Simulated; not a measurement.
# The two refractive indices of PbO

Litharge (PbO), space group P4/nmm (No. 129), a = 3.990 Å and c = 5.010 Å. The run used PBE, for independent particles, on a mesh of 6 × 6 × 6 k-points.

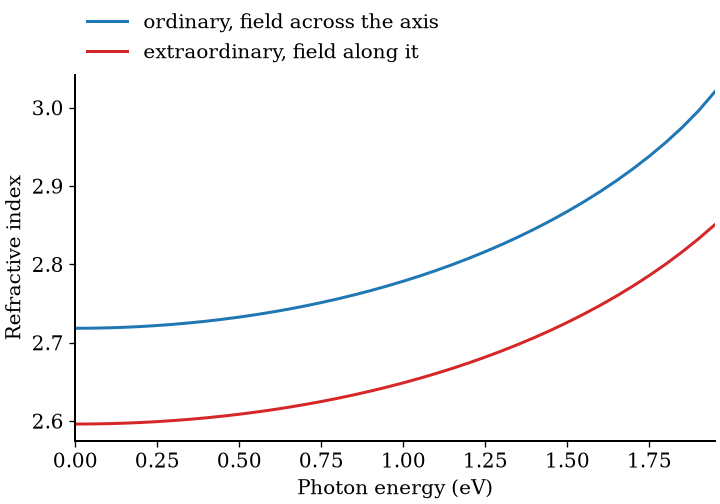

```
photon energy (eV)  ordinary  extraordinary  difference
                 0     2.718          2.596      −0.122
                 1     2.779          2.649      −0.130
```

In this calculation the crystal is optically negative below the gap: light polarised along the optic axis sees the lower index, and the difference far below the gap is −0.122. At 1.9 eV, just below the smallest vertical gap on the mesh of 2.11 eV, it is −0.163. The run leaves out local fields, which act differently on the two directions, so the difference may come out otherwise with them.

Small bumps, above all near the onset, can be left over from the k-mesh. Excitons, which would raise the index near the gap, are left out. The smallest gap of all, 1.15 eV on the mesh, is indirect; the weak absorption that sets in there needs phonons and is missing here. Two errors of the gap work against each other: PBE as a rule makes it too small, and leaving out spin–orbit coupling, which is sizeable for Pb, as a rule makes it too large.

Cost of the run (SCF and optical response, PBE, PbO, 4 atoms, k-mesh 6×6×5, cutoff 420 eV, dense mesh 6×6×6): 35 s of wall time on 4 threads of Intel Xeon at 2.50GHz (Skylake/Cascade Lake), shared host.
